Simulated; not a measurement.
# Charge state 0 of Al_B in BP (F-43m), part 2 of 2

One charge state (0) of a substitutional impurity in BP (F-43m), run in a cell of 54 host atoms with 1 B taken out and 1 Al put in.

Plane-wave PAW DFT, r2SCAN; relaxation and single points of a defect supercell.

So far: The starting structure; Geometry, r2SCAN.

## Step 3: Single point on the relaxed structure

Level of this step: plane-wave PAW DFT, r2SCAN; single point of a neutral defect supercell on the structure relaxed with r2SCAN; PAW set soft_1.

This run also reports how far each state near the gap is spread.

The input, q0.point/input.yaml:

```yaml
crystal:
  checkpoint: "../q0.relax.run"
  host: checkpoint
basis:
  ecutwfc: 500
  xc_grid: 2
hamiltonian:
  xc: r2scan
  pseudopotentials: { kind: paw, paw: { folder: soft_1 } }
kpoints:
  mp_grid: { grid: [2, 2, 2], shift: [0.5, 0.5, 0.5] }
scf:
  occupations: { method: fixed }
  max_iter: 100
output:
  forces: true
  eigenvalues: true
  charged_corrections:
    epsilon: 9.31
    static_epsilon: 9.42
    defect_position: [0.666667, 0.333333, 0.666667]
  eigenstates: { localisation: true }
  populations: true
  band_densities: [{ bands: [v1, v1] }, { bands: [c1, c1] }]
  write_density: true
  write_potential: true
  volumetric_format: npy
  elf: true
checkpoint:
  read: "../q0.relax.run"
  write: "../q0.point.run"
  compress: false
  write_wavefunctions: false
  write_every: 100000
```

Started as:

```sh
> dft run input.yaml --threads 4 --pin off --max-ram 7536MiB --backend cpu --events-out ev --progress --plain --runs-dir out
```

Numbers of over 12 decimals in the logs are rounded to 6 here.

Log:

```text
[...]
crystal.checkpoint: the structure is that of <dir>, a `relax` run, at its step 5: its result, under r2scan at a charge of 0 e; 54 atoms read, 0 with a starting moment; crystal.structure_sha256 for this input is
[...]
Crystal: 54 atoms, lattice volume = 630.129 Å³
Basis set: ecut = 500 eV, 16049 PW (Γ), exchange–correlation on 144×144×144 points (8 copies of the dense FFT grid, shifted against one another)
Bands: 162, of which v1, the nominal top of the filled ones, is band 108 counted from 1 (107 counted from 0)
Symmetry: 1 space group operations
[...]
k-points: 4 of 8 (time reversal used)
[...]
SCF iter   1: F=—  HF=-25132.126418 eV  |F-HF|=—  |Δ(HF+E_count)|=         —  Δρ=2.34e-6  dr2=2.27e-8  dr2_τ=2.89e-10  ethr=3.33e-11  ⟨swp⟩=3.0  Hψ=1529  notcnv=0
[...]
SCF iter   2: F=-25132.126418 eV  HF=-25132.126418 eV  |F-HF|=6.83e-9  |Δ(HF+E_count)|=   1.09e-8  Δρ=1.47e-6  dr2=9.05e-9  dr2_τ=1.15e-10  ethr=1.05e-11  ⟨swp⟩=8.0  Hψ=3132  notcnv=0
SCF 1 converged in 2 iterations: F = -25132.126418 eV  dr2 = 9.05e-9
[...]
SCF converged after 2 iterations
Free energy (F): -25132.126418 eV
[...]
Internal energy: -25132.126418 eV  (E = F + TS)
E sigma→0 (E₀):  -25132.126418 eV
Fermi energy:    9.252410 eV
[...]
--- Forces (eV/Å), atoms counted from 1 ---
  atom   1  B     -0.00101888     0.00114473    -0.00042606
  atom   2  P     -0.00327491    -0.00351026     0.00206008
  [... 2 atoms left out ...]
  atom   5  B      0.00410978    -0.00054223     0.00167111
  [... 3 atoms left out ...]
  atom   9  B      0.00269085     0.00548880    -0.00229627
  [... 1 atom left out ...]
  atom  11  B      0.00241447     0.00299385    -0.00084089
  [... 10 atoms left out ...]
  atom  22  P     -0.00910647    -0.01545676    -0.01084137
  [... 1 atom left out ...]
  atom  24  P     -0.00211218    -0.00500218    -0.00080542
  [... 3 atoms left out ...]
  atom  28  P     -0.00573268    -0.00071031     0.00041336
  [... 11 atoms left out ...]
  atom  40  P     -0.00413157    -0.00761839    -0.00076381
  [... 6 atoms left out ...]
  atom  47  Al     0.01293255     0.01446448     0.01448549
  [... 3 atoms left out ...]
  atom  51  B      0.00266169    -0.00349176     0.00013942
  [... 1 atom left out ...]
  atom  53  B      0.00319491     0.00103876     0.00126712
  [... 1 atom left out ...]
  max |Σ_I F_I| component: 3.11e-3 eV/Å
--- Band table (eV) ---
[...]
[... further k-points left out ...]
--- Löwdin populations: 54 sites ---
  site symbol       q [e]
     0      B      3.6358
     1      P      4.2731
  [... 2 atoms left out ...]
     4      B      3.6441
  [... 3 atoms left out ...]
     8      B      3.6440
  [... 1 atom left out ...]
    10      B      3.6439
  [... 10 atoms left out ...]
    21      P      4.5686
  [... 1 atom left out ...]
    23      P      4.5719
  [... 3 atoms left out ...]
    27      P      4.5720
  [... 11 atoms left out ...]
    39      P      4.5722
  [... 6 atoms left out ...]
    46     Al      2.6007
  [... 3 atoms left out ...]
    50      B      3.6440
  [... 1 atom left out ...]
    52      B      3.6440
  [... 1 atom left out ...]
  spilling = 0.008275 (of n_electrons = 216.000000)
--- Band densities, each state counted as filled ---
  window                                       electrons  max residual (eV)  cut levels
  bands: [v1, v1]                               2.000000             2.8e-9           0
  bands: [c1, c1]                               2.000000             1.8e-5           0
```

It took 22 s on 4 threads of Arm Neoverse V2, shared host; peak memory 2.6 GiB.

From eigenstates.tsv, first k-point; energies on the run's zero. The participation number counts the atoms that a state is spread over, of 54; bands count from 0.

```
spin  band  energy (eV)  occupation  participation  largest share on  share
both   102        7.915        2.00           42.8               P46   0.05
both   103        8.367        2.00           34.8               P28   0.09
both   104        8.368        2.00           34.8               P24   0.08
both   105        8.517        2.00           30.9               P22   0.10
both   106        9.251        2.00           38.9               P28   0.06
both   107        9.252        2.00           38.9               P24   0.07
both   108       11.129        0.00           53.4               B21   0.02
both   109       11.160        0.00           53.3               P54   0.02
both   110       11.160        0.00           53.3               P12   0.02
both   111       11.455        0.00           50.4               P36   0.03
both   112       11.455        0.00           50.4               P52   0.03
```

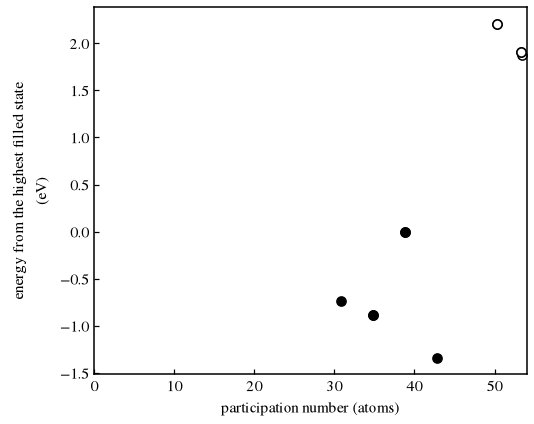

States next to the filling edge at the first k-point: energy against spread. Filled marks are occupied, open marks empty.

Under r2SCAN at the first k-point of a 2×2×2 shifted mesh, the highest filled state is spread over 39 of 54 atoms, and the lowest empty one, 1.88 eV above it, is spread over 53 of 54 atoms.

Valence electrons by atom (Löwdin), nearest atoms first, with the excess over far atoms of the same element, which can also hold differences between inequivalent host sites (the log counts sites from 0):

```
atom  distance from the centre (Å)  electrons  excess
Al47                          0.01      2.601       -
 P40                          2.18      4.572   0.285
 P28                          2.18      4.572   0.285
 P22                          2.19      4.569   0.281
 P24                          2.19      4.572   0.285
  B9                          3.24      3.644   0.010
 B11                          3.24      3.644   0.010
  B5                          3.24      3.644   0.010
```

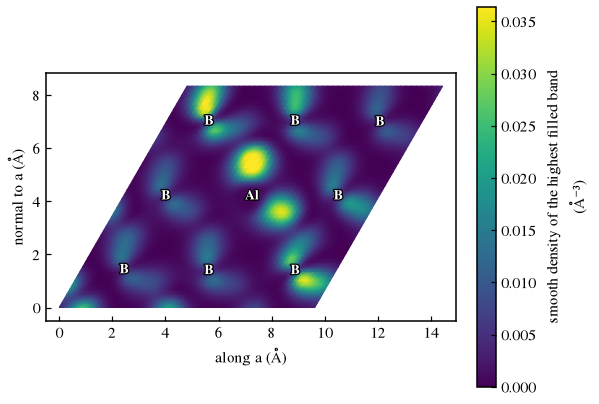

Smooth density of the highest filled band in the ac plane at fractional y = 0.333, through the centre, with atoms of B and Al within 0.45 Å of it.

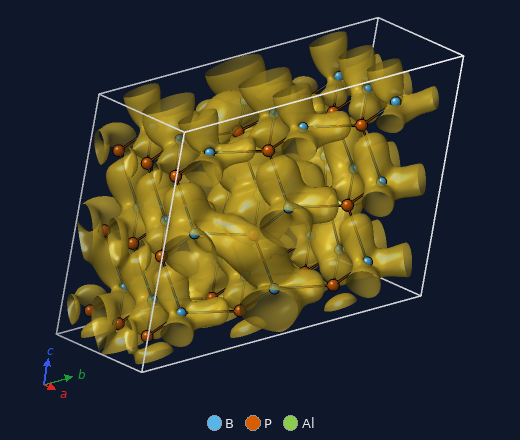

Surface of smooth density of the highest filled band = 0.0045 Å⁻³, which holds about 70 % of the integral of its size.

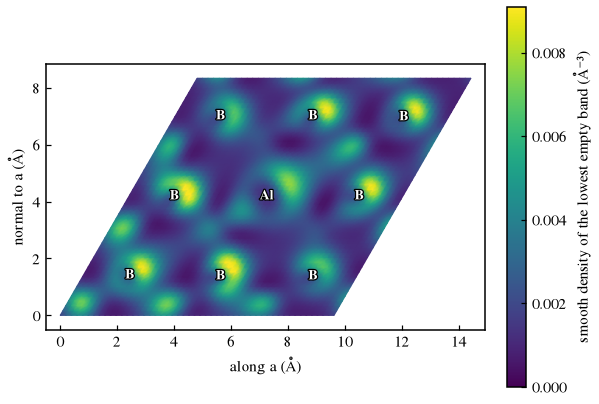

Smooth density of the lowest empty band in the ac plane at fractional y = 0.333, through the centre, with atoms of B and Al within 0.45 Å of it.

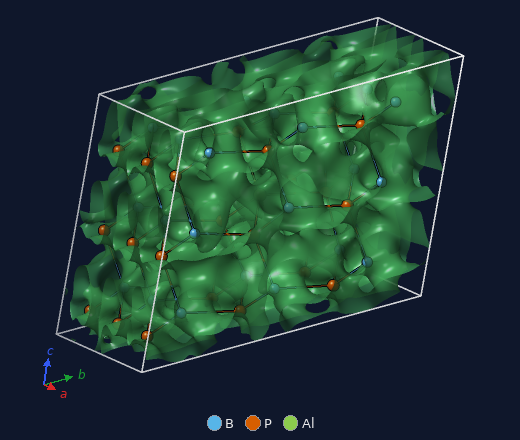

Surface of smooth density of the lowest empty band = 0.0029 Å⁻³, which holds about 70 % of the integral of its size.

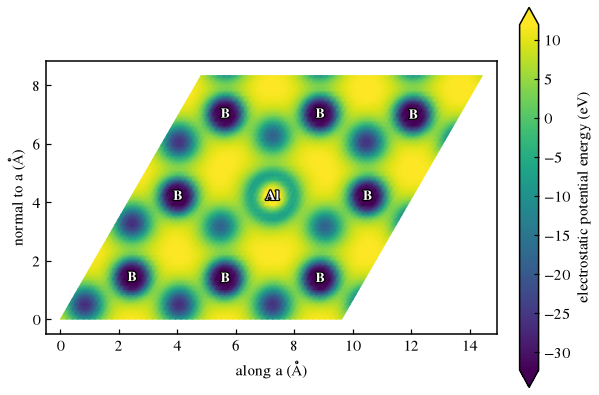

Electrostatic potential energy in the ac plane at fractional y = 0.333, through the centre, with atoms of B and Al within 0.45 Å of it. With pseudopotentials it is smooth inside the atoms' cores, unlike the true potential.

From the caveats of place-levels on the r2SCAN run of this state at a 2×2×2 shifted mesh, each cut to its opening words:

- charge 0: its alignment with the host at atomic sites is doubtful: the mean over the far sites moves by +0.0953 eV from their farther parts to their nearer, more than [...]

## Step 4: Summary of results

| Property | Result |
| --- | --- |
| charge | 0 |
| total moment | none, the run has no spin polarisation |
| energy gained in the first finished relaxation of this state as set up | 4.24 eV, from the randomly displaced start |
| largest displacement from the ideal sites | 0.22 Å |
| neighbours of Al47 | P 2.18, P 2.18, P 2.18, P 2.18, B 3.25, B 3.25, B 3.25, B 3.25, B 3.25, B 3.25, B 3.25, B 3.25, B 3.25, B 3.25 Å |
| move of Al47 off its site | 0.00 Å |
| highest filled state at the first k-point | spread over 39 of 54 atoms |
| lowest empty state at the first k-point | 1.88 eV above it, spread over 53 of 54 atoms |

What this shows: At charge 0 the cell relaxes by 4.24 eV from its start (a figure that depends in part on that start) in its first finished relaxation; after the last one (r2SCAN) atoms stand up to 0.22 Å from the ideal sites; at the first k-point the highest filled state is spread over 39 of 54 atoms and the lowest empty one lies 1.88 eV above it. place-levels (r2SCAN) holds charge 0 at 0 μB, and puts (+1/0) at -0.04 eV (with band filling) and (0/−1) at 1.44 eV (with band filling) above the valence top, with a gap of 1.41 eV. The energy fell by 4.235 eV from the randomly displaced start; against the sites as typed, P22 ends farthest off, by 0.22 Å, once the mean shift is taken out. Limits: r2SCAN makes the gap too small and tends to spread out bound carriers.

[Logs are printed without paths, hosts, clocks, repeated set-up lines and the standing remarks that a program may print on its own settings, such as how far it seeks lower states.]

[Hosts, paths, dates, database ids (printed as entryN), source tags and the programs' standing remarks are cut or masked in the printed files.]

[A defect's name tells the site on which it was built; relaxed atoms can leave that site.]

[For some hosts the program warned that the k-mesh of the response run may be too coarse for force constants and the static dielectric constant; such warnings are not shown here.]
